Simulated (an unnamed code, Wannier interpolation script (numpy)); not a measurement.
# Strain and the Hall conductivities of AlRh

How sensitive is the Hall response of AlRh to the lattice?

Program: the unnamed code. Level of theory: PBE, plane waves, spinors with spin–orbit coupling; Wannier interpolation. Results are calculated unless marked as measured.

## (1) The starting structure

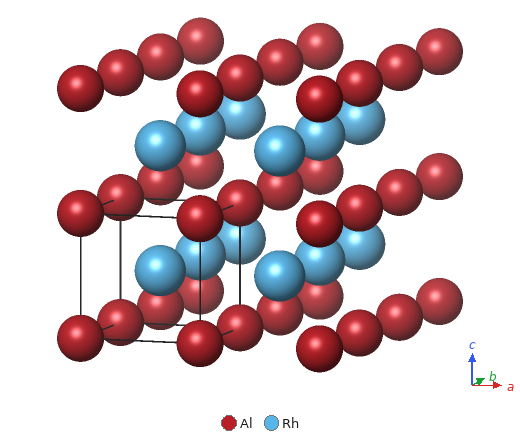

The cell as given, slightly off an axis (aluminium red, rhodium blue). 2×3×2 cells are drawn. Some periodic images of atoms are drawn too.

The cell is taken from the Materials Project. The cell comes from a database of computed structures and need not be a phase that has been made.

## (2) SCF on spinors, the unnamed code

A spin Hall current needs spin–orbit coupling here, so the states are spinors from the start. The run fixes the density and the energy scale for the windows of the Wannier step. A path through the zone is solved too, as a test for the model.

input.yaml reads:

```yaml
crystal:
  lattice:
    - [2.97732247, 0.0, 0.0]
    - [0.0, 2.97732247, 0.0]
    - [0.0, 0.0, 2.97732247]
  atoms:
    - { symbol: Al, position: [0.0, 0.0, 0.0] }
    - { symbol: Rh, position: [0.5, 0.5, 0.5] }
kpoints:
  mp_grid: { grid: [7, 7, 7] }
  band_path:
    path:
      - [0.0, 0.0, 0.0]
      - [0.0, 0.5, 0.0]
      - [0.5, 0.5, 0.0]
      - [0.0, 0.0, 0.0]
      - [0.5, 0.5, 0.5]
      - [0.0, 0.5, 0.0]
    npoints: 15
scf:
  occupations: { method: fermi_dirac, width: 0.05 }
  n_extra_bands: 16
  max_iter: 120
hamiltonian:
  xc: pbe
magnetization:
  noncollinear: true
  spin_orbit: true
output:
  write_bands: true
  eigenvalues: true
checkpoint:
  write: ck
```

On the command line:

```sh
> dft run input.yaml --threads 4 --pin off --max-ram 9216MiB --backend cpu --events-out ev --progress --plain --runs-dir out
```

Numbers of over 12 decimals in the logs are rounded to 6 here.

The log of the run:

```text
scf.n_extra_bands = 16 over 20 filled bands (N_el = 20.0): the run solves 36 bands
Engine: dft, x86_64-unknown-linux-gnu
Pseudopotentials: kind: paw_fr
Pseudopotential: Al, paw_fr, valence charge 3, recommended cutoff 420 eV (normal), Al.paw#standard-fr
Pseudopotential: Rh, paw_fr, valence charge 17, recommended cutoff 420 eV (normal), Rh.paw#standard-fr
Functional definition: PBE
[...]
k-point 0: bands = [... 16 lower, 15.3120, 15.3120, 15.5642, 15.5642, 21.9712, 21.9712, 22.2709, 22.2709, ... 12 higher]
  k-point 1: bands = [... 16 lower, 15.0868, 15.0868, 15.4726, 15.4726, 20.4492, 20.4492, 22.7395, 22.7395, ... 12 higher]
  k-point 2: bands = [... 16 lower, 14.4538, 14.4538, 15.5346, 15.5346, 18.3067, 18.3067, 24.3360, 24.3360, ... 12 higher]
  k-point 19: bands = [... 16 lower, 16.1825, 16.1825, 18.2708, 18.2708, 19.4427, 19.4427, 20.1616, 20.1616, ... 12 higher]
[key lines of the parts left out:]
SCF converged after 7 iterations
Magnetization: |M| = 0.0000 μB,  M = (+0.0000, +0.0000, +0.0000) μB
Free energy (F): -6944.338238 eV
Fermi energy:    17.057520 eV
```

The job ended after 1.9 s (4 threads of Intel Xeon Platinum 8375C at 2.90GHz (Ice Lake), shared host; peak memory 0.44 GiB).

This step gave:

```yaml
fermi_energy: 17.06 eV
```

The run, held to time reversal, converged; its Fermi energy lies at 17.06 eV on this program's zero.

## (3) Overlaps and projections

Hall sums need up to millions of k-points, far too many to solve directly. Wannier functions carry the Hamiltonian from a coarse mesh to any point. States in the frozen window are kept exactly on the mesh, and the wide outer window gives the s and p orbitals states to project on.

Trial orbitals: Al 3s, Al 3p, Rh 5s, Rh 5p and Rh 4d (26 spinor functions). The windows are counted from the Fermi energy of the run before: outer to 44.5 eV above it, frozen to 3.0 eV.

input.yaml, the sections that differ from step 2:

```yaml
kpoints:
  mp_grid: { grid: [7, 7, 7] }
checkpoint:
  read: ck
output:
  wannier:
    kmesh: [5, 5, 5]
    projections:
      - { species: Al, l: s, shell: 3 }
      - { species: Al, l: p, shell: 3 }
      - { species: Rh, l: s, shell: 5 }
      - { species: Rh, l: p, shell: 5 }
      - { species: Rh, l: d, shell: 4 }
    seedname: w
    disentanglement: { window: [6.13, 61.61], frozen_window: [6.13, 20.06] }
# crystal, scf, hamiltonian, magnetization: as in step 2
```

The log of the run:

```text
Rh: the file doesn't list 5p, so it is added from the neutral free atom; the dataset's partial waves leave at most 1.1e-4 of an orbital's norm unspanned inside its sphere
[...]
Crystal: 2 atoms, lattice volume = 26.392 Å³
Basis set: ecut = 420 eV, 485 PW (Γ)
Bands: 36, of which v1, the nominal top of the filled ones, is band 20 counted from 1 (19 counted from 0)
[...]
k-point 0: bands = [... 16 lower, 15.3120, 15.3120, 15.5643, 15.5643, 21.9712, 21.9712, 22.2709, 22.2709, ... 12 higher]
  k-point 1: bands = [... 16 lower, 15.0868, 15.0868, 15.4727, 15.4727, 20.4492, 20.4492, 22.7395, 22.7395, ... 12 higher]
  k-point 2: bands = [... 16 lower, 14.4538, 14.4538, 15.5347, 15.5347, 18.3067, 18.3067, 24.3360, 24.3360, ... 12 higher]
  k-point 19: bands = [... 16 lower, 16.1825, 16.1825, 18.2708, 18.2708, 19.4427, 19.4427, 20.1616, 20.1616, ... 12 higher]
[key lines of the parts left out:]
SCF converged after 3 iterations
Magnetization: |M| = 0.0000 μB,  M = (+0.0000, +0.0000, +0.0000) μB
Free energy (F): -6944.338238 eV
Fermi energy:    17.057534 eV
```

The job ended after 6.2 s (4 threads; peak memory 0.68 GiB; 15 s of CPU time).

The run wrote the overlaps, projections and energies for the next step.

## (4) Sums over the zone

Now the model is summed over the zone. Several meshes show the convergence; the finer ones use the symmetry of the state to skip equivalent points.

A script picks the subspace from the projections, lowers the spread by a short descent, and takes spin and orbital operators from the orthonormalised projections. Pairs of states closer than 0.02 eV are damped in the spin and orbital sums (the key broadening serves the optics alone). Meshes are rounded to multiples of the Wannier mesh, and the results are averaged over the point group, which imposes its zeros and equalities. The tops of the windows are set anew from the energies on the Wannier mesh. The key l_leaves_out drops the listed p shells from the orbital operator. 

berry.in reads:

```
seed = w
model = projections
fermi_energy = 17.05752
temperature = 300
threads = 4
electrons = 12
meshes = 35 35 35  70 70 70  105 105 105
reduce_mesh = true
outer_window = 6.13 60.77
frozen_window = 6.13 20.06
subspace_iterations = 15
spread_steps = 150
start = atomic
l_leaves_out = 4  # p shells of the metals
broadening = 0.2
bands_file = bands.tsv
path = 0 0 0  0 0.5 0  0.5 0.5 0  0 0 0  0.5 0.5 0.5  0 0.5 0
check_window = 1.5
```

On the command line:

```sh
> python berry.py berry.in
```

The log of the run:

```text
Wannier interpolation of Berry-phase quantities

 bands 76, functions 26, k-points 125 (5 5 5), neighbours 6
 states in the outer window: 56 to 66; frozen: 12 to 14
 subspace: Omega_I = 19.8301 A^2 after 15 iterations; least singular value of the projections 6.00e-02; spread descent 49 steps; share on the trial orbitals 0.9826
 total spread 32.7324 A^2
   n      centre (A)                     spread (A^2)
   1    0.0000    0.0000    0.0000     1.2630
   2    0.0000    0.0000    0.0000     1.2630
   3    0.0000    0.0000    0.0000     1.3197
   4    0.0000    0.0000    0.0000     1.3197
   5    0.0000    0.0000    0.0000     1.3198
   6    0.0000    0.0000    0.0000     1.3198
[...]
sums are averaged over 96 operations of the point group (48 with time reversal)
 Fermi level of the model for 12 electrons at 300 K: 17.1543 eV (+97 meV from the typed one)

 bands on the path within 1.5 eV of the Fermi level: miss against the run's own, r.m.s. 42.8 meV, largest 157 meV (258 levels)
 model ready after 10 s

 anomalous Hall conductivity at the Fermi level (S/cm)
   mesh            T = 0: yz          zx          xy    |  T: yz          zx          xy       seconds   points summed
   35   35   35          0.0         0.0         0.0  |         0.0         0.0         0.0      13.5     42875
   70   70   70          0.0         0.0         0.0  |         0.0         0.0         0.0       4.9     15000
  105  105  105          0.0         0.0         0.0  |         0.0         0.0         0.0      11.5     35750
 mesh 35 35 35: spin Hall z:xy x:yz y:zx      28.9      28.9      28.9; orbital     956.8     956.8     956.8; Nernst   0.000   0.000   0.000
 mesh 70 70 70: spin Hall z:xy x:yz y:zx      26.8      26.8      26.8; orbital     960.0     960.0     960.0; Nernst   0.000   0.000   0.000
 mesh 105 105 105: spin Hall z:xy x:yz y:zx      26.0      26.0      26.0; orbital     961.1     961.1     961.1; Nernst   0.000   0.000   0.000
 largest part removed by the averaging on the shifted mesh 35 35 35 (noise of model and mesh): ahc 0, shc 6, ohc 20

 at the Fermi level, T = 300 K: states below 12.000, density of states 0.487 /eV a cell
[...]
plasma energies xx yy zz (eV):    5.025    5.025    5.025
[...]
spin Hall conductivity ((hbar/e) S/cm); rows current, columns field
   x         0.0        0.0        0.0
             0.0        0.0       26.0
             0.0      -26.0        0.0
   y         0.0        0.0      -26.0
             0.0        0.0        0.0
            26.0        0.0        0.0
   z         0.0       26.0        0.0
           -26.0        0.0        0.0
             0.0        0.0        0.0
 orbital (atom-centred) Hall conductivity ((hbar/e) S/cm); rows current, columns field
   x         0.0        0.0        0.0
             0.0        0.0      961.1
             0.0     -961.1        0.0
   y         0.0        0.0     -961.1
             0.0        0.0        0.0
           961.1        0.0        0.0
   z         0.0      961.1        0.0
          -961.1        0.0        0.0
             0.0        0.0        0.0
[...]
done after 40 s
```

It took 40 s on 4 threads; peak memory 0.38 GiB; 2.3 min of CPU time.

Counting electrons on the dense mesh moves the Fermi energy by +97 meV from the typed one; the mesh and smearing of the self-consistent run and the miss of the model all enter. All sums of the script use the moved value.

The model follows the run's bands within 1.5 eV of the Fermi energy to 43 meV r.m.s. and 157 meV at worst, inside the 50 and 400 meV that were set as limits.

On the meshes from coarse to fine the spin Hall component z:xy at 300 K reads 29, 27 and 26 (hbar/e) S/cm. The value is small, and the last step changes it by about 0.8.

T = 300 K, mesh [105, 105, 105]. The spin Hall conductivity, z:xy = x:yz = y:zx by shift of the Fermi energy, zero at the neutral filling:

```csv
shift of the Fermi energy (eV),"spin Hall conductivity, z:xy = x:yz = y:zx ((hbar/e) S/cm)"
-1.4,36.7
-1.2,32.6
-1.0,37.3
-0.8,58.1
-0.6,129
-0.4,106
-0.2,57.5
0.0,26.0
0.2,5
0.4,-5.8
0.6,-9.50
0.8,12.6
1.0,53.2
1.2,72.4
1.4,77
```

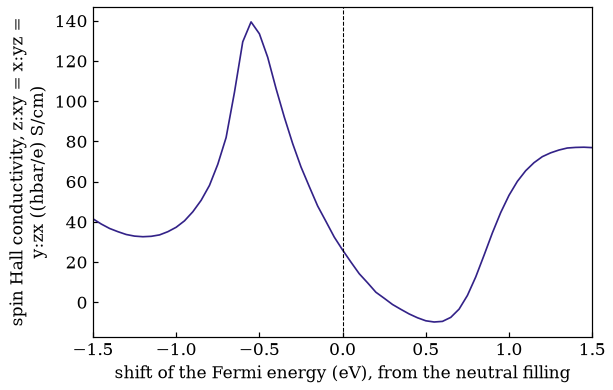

Spin Hall conductivity, z:xy = x:yz = y:zx, plotted against shift of the Fermi energy.

## (5) SCF on spinors, the unnamed code

The cell is changed (volume strain -0.030, counted from the unstrained cell), and the chain is run anew.

The cell differs from the one that the last finished run ended in (a 2.977 → 2.947 Å, b 2.977 → 2.947 Å, c 2.977 → 2.947 Å).

input.yaml, the sections that differ from step 3:

```yaml
crystal:
  lattice:
    - [2.94724645, 0.0, 0.0]
    - [0.0, 2.94724645, 0.0]
    - [0.0, 0.0, 2.94724645]
  atoms:
    - { symbol: Al, position: [0.0, 0.0, 0.0] }
    - { symbol: Rh, position: [0.5, 0.5, 0.5] }
kpoints:
  mp_grid: { grid: [7, 7, 7] }
  band_path:
    path:
      - [0.0, 0.0, 0.0]
      - [0.0, 0.5, 0.0]
      - [0.5, 0.5, 0.0]
      - [0.0, 0.0, 0.0]
      - [0.5, 0.5, 0.5]
      - [0.0, 0.5, 0.0]
    npoints: 15
output:
  write_bands: true
  eigenvalues: true
checkpoint:
  write: ck
# scf, hamiltonian, magnetization: as in step 3
```

On the command line:

```sh
> dft run input.yaml --threads 4 --pin off --max-ram 9216MiB --backend cpu --events-out ev --progress --plain --runs-dir out
```

The log of the run:

```text
[...]
Crystal: 2 atoms, lattice volume = 25.601 Å³
Basis set: ecut = 420 eV, 485 PW (Γ)
Bands: 36, of which v1, the nominal top of the filled ones, is band 20 counted from 1 (19 counted from 0)
Symmetry: 48 space group operations + 48 with time reversal
[...]
k-points: 20 of 343
Projection manifold: j_resolved (fully-relativistic pseudo-atomic orbitals)
[...]
k-point 0: bands = [... 16 lower, 15.8998, 15.8998, 16.1534, 16.1534, 22.7174, 22.7174, 23.0281, 23.0281, ... 12 higher]
  k-point 1: bands = [... 16 lower, 15.6607, 15.6607, 16.0616, 16.0616, 21.1867, 21.1867, 23.5077, 23.5077, ... 12 higher]
  k-point 2: bands = [... 16 lower, 14.9980, 14.9980, 16.1294, 16.1294, 19.0166, 19.0166, 25.1349, 25.1349, ... 12 higher]
  k-point 19: bands = [... 16 lower, 16.8044, 16.8044, 18.9280, 18.9280, 20.2555, 20.2555, 20.8539, 20.8539, ... 12 higher]
[key lines of the parts left out:]
SCF converged after 7 iterations
Magnetization: |M| = 0.0000 μB,  M = (+0.0000, +0.0000, +0.0000) μB
Free energy (F): -6944.297503 eV
Fermi energy:    17.698006 eV
```

Elapsed: 1.8 s, on 4 threads; peak memory 0.44 GiB.

Numbers from this step:

```
Fermi energy : 17.70 eV
```

The run, held to time reversal, converged; its Fermi energy lies at 17.70 eV on this program's zero.

## (6) Wannier functions

The Wannier step is made anew for this run.

Trial orbitals: Al 3s, Al 3p, Rh 5s, Rh 5p and Rh 4d (26 spinor functions). The windows are counted from the Fermi energy of the run before: outer to 45.5 eV above it, frozen to 3.0 eV.

input.yaml, the sections that differ from step 5:

```yaml
kpoints:
  mp_grid: { grid: [7, 7, 7] }
checkpoint:
  read: ck
output:
  wannier:
    kmesh: [5, 5, 5]
    projections:
      - { species: Al, l: s, shell: 3 }
      - { species: Al, l: p, shell: 3 }
      - { species: Rh, l: s, shell: 5 }
      - { species: Rh, l: p, shell: 5 }
      - { species: Rh, l: d, shell: 4 }
    seedname: w
    disentanglement: { window: [6.54, 63.16], frozen_window: [6.54, 20.7] }
# crystal, scf, hamiltonian, magnetization: as in step 5
```

The log of the run:

```text
[...]
Crystal: 2 atoms, lattice volume = 25.601 Å³
Basis set: ecut = 420 eV, 485 PW (Γ)
Bands: 36, of which v1, the nominal top of the filled ones, is band 20 counted from 1 (19 counted from 0)
Symmetry: 48 space group operations + 48 with time reversal
[...]
k-points: 20 of 343
Projection manifold: j_resolved (fully-relativistic pseudo-atomic orbitals)
[...]
k-point 0: bands = [... 16 lower, 15.8998, 15.8998, 16.1534, 16.1534, 22.7174, 22.7174, 23.0281, 23.0281, ... 12 higher]
  k-point 1: bands = [... 16 lower, 15.6607, 15.6607, 16.0617, 16.0617, 21.1867, 21.1867, 23.5077, 23.5077, ... 12 higher]
  k-point 2: bands = [... 16 lower, 14.9980, 14.9980, 16.1295, 16.1295, 19.0166, 19.0166, 25.1349, 25.1349, ... 12 higher]
  k-point 19: bands = [... 16 lower, 16.8045, 16.8045, 18.9280, 18.9280, 20.2554, 20.2554, 20.8540, 20.8540, ... 12 higher]
[key lines of the parts left out:]
SCF converged after 3 iterations
Magnetization: |M| = 0.0000 μB,  M = (+0.0000, +0.0000, +0.0000) μB
Free energy (F): -6944.297503 eV
Fermi energy:    17.698023 eV
```

Run time: 6.2 s. Hardware: 4 threads; peak memory 0.68 GiB.

The run wrote the overlaps, projections and energies for the next step.

## (7) Interpolation on dense meshes

The script again builds its own model from the overlaps and sums it.

berry.in reads:

```
seed = w
model = projections
fermi_energy = 17.69801
temperature = 300
threads = 4
electrons = 12
meshes = 35 35 35  70 70 70  105 105 105
reduce_mesh = true
outer_window = 6.54 62.37
frozen_window = 6.54 20.70
subspace_iterations = 15
spread_steps = 150
start = atomic
broadening = 0.1
bands_file = bands.tsv
path = 0 0 0  0 0.5 0  0.5 0.5 0  0 0 0  0.5 0.5 0.5  0 0.5 0
check_window = 1.5
```

On the command line:

```sh
> python berry.py berry.in
```

The log of the run:

```text
Wannier interpolation of Berry-phase quantities

 bands 76, functions 26, k-points 125 (5 5 5), neighbours 6
 states in the outer window: 60 to 66; frozen: 12 to 14
 subspace: Omega_I = 19.6454 A^2 after 15 iterations; least singular value of the projections 5.63e-02; spread descent 49 steps; share on the trial orbitals 0.9819
 total spread 32.3727 A^2
   n      centre (A)                     spread (A^2)
   1    0.0000    0.0000    0.0000     1.2399
   2    0.0000    0.0000    0.0000     1.2399
   3    0.0000    0.0000    0.0000     1.3067
   4    0.0000    0.0000    0.0000     1.3067
   5    0.0000    0.0000    0.0000     1.3067
   6    0.0000    0.0000    0.0000     1.3067
[...]
sums are averaged over 96 operations of the point group (48 with time reversal)
 Fermi level of the model for 12 electrons at 300 K: 17.8173 eV (+119 meV from the typed one)

 bands on the path within 1.5 eV of the Fermi level: miss against the run's own, r.m.s. 46.3 meV, largest 168 meV (258 levels)
 model ready after 10 s

 anomalous Hall conductivity at the Fermi level (S/cm)
   mesh            T = 0: yz          zx          xy    |  T: yz          zx          xy       seconds   points summed
   35   35   35          0.0         0.0         0.0  |         0.0         0.0         0.0      13.6     42875
   70   70   70          0.0         0.0         0.0  |         0.0         0.0         0.0       4.9     15000
  105  105  105          0.0         0.0         0.0  |         0.0         0.0         0.0      11.5     35750
 mesh 35 35 35: spin Hall z:xy x:yz y:zx      15.7      15.7      15.7; orbital    1279.3    1279.3    1279.3; Nernst   0.000   0.000   0.000
 mesh 70 70 70: spin Hall z:xy x:yz y:zx      14.2      14.2      14.2; orbital    1282.3    1282.3    1282.3; Nernst   0.000   0.000   0.000
 mesh 105 105 105: spin Hall z:xy x:yz y:zx      13.2      13.2      13.2; orbital    1282.4    1282.4    1282.4; Nernst   0.000   0.000   0.000
 largest part removed by the averaging on the shifted mesh 35 35 35 (noise of model and mesh): ahc 0, shc 6, ohc 34

 at the Fermi level, T = 300 K: states below 12.000, density of states 0.460 /eV a cell
[...]
plasma energies xx yy zz (eV):    5.099    5.099    5.099
[...]
spin Hall conductivity ((hbar/e) S/cm); rows current, columns field
   x         0.0        0.0        0.0
             0.0        0.0       13.2
             0.0      -13.2        0.0
   y         0.0        0.0      -13.2
             0.0        0.0        0.0
            13.2        0.0        0.0
   z         0.0       13.2        0.0
           -13.2        0.0        0.0
             0.0        0.0        0.0
 orbital (atom-centred) Hall conductivity ((hbar/e) S/cm); rows current, columns field
   x         0.0        0.0        0.0
             0.0        0.0     1282.4
             0.0    -1282.4        0.0
   y         0.0        0.0    -1282.4
             0.0        0.0        0.0
          1282.4        0.0        0.0
   z         0.0     1282.4        0.0
         -1282.4        0.0        0.0
             0.0        0.0        0.0
[...]
done after 40 s
```

Run time: 40 s. Hardware: 4 threads; peak memory 0.38 GiB; 2.3 min of CPU time.

Counting electrons on the dense mesh moves the Fermi energy by +119 meV from the typed one; the mesh and smearing of the self-consistent run and the miss of the model all enter. All sums of the script use the moved value.

The model follows the run's bands within 1.5 eV of the Fermi energy to 46 meV r.m.s. and 168 meV at worst, inside the 50 and 400 meV that were set as limits.

On the meshes from coarse to fine the spin Hall component z:xy at 300 K reads 16, 14 and 13 (hbar/e) S/cm. The value is small, and the last step changes it by about 1.

(Continued in part 2 of 2.)

[Logs and program files are shortened in this print: banners, set-up blocks, solver, clock and traceback lines can be left out without a mark of their own.]

[Logs are printed without paths, hosts, clocks, repeated set-up lines and the standing remarks that a program may print on its own settings, such as how far it seeks lower states.]

[Hosts, paths, dates, database ids (printed as entryN), source tags and the programs' standing remarks are cut or masked in the printed files.]

[Where a cell is said to come from a database of computed structures, the database is the Materials Project.]

[Lattice constants of own cells that a recipe calls measured were typed without a cited source.]
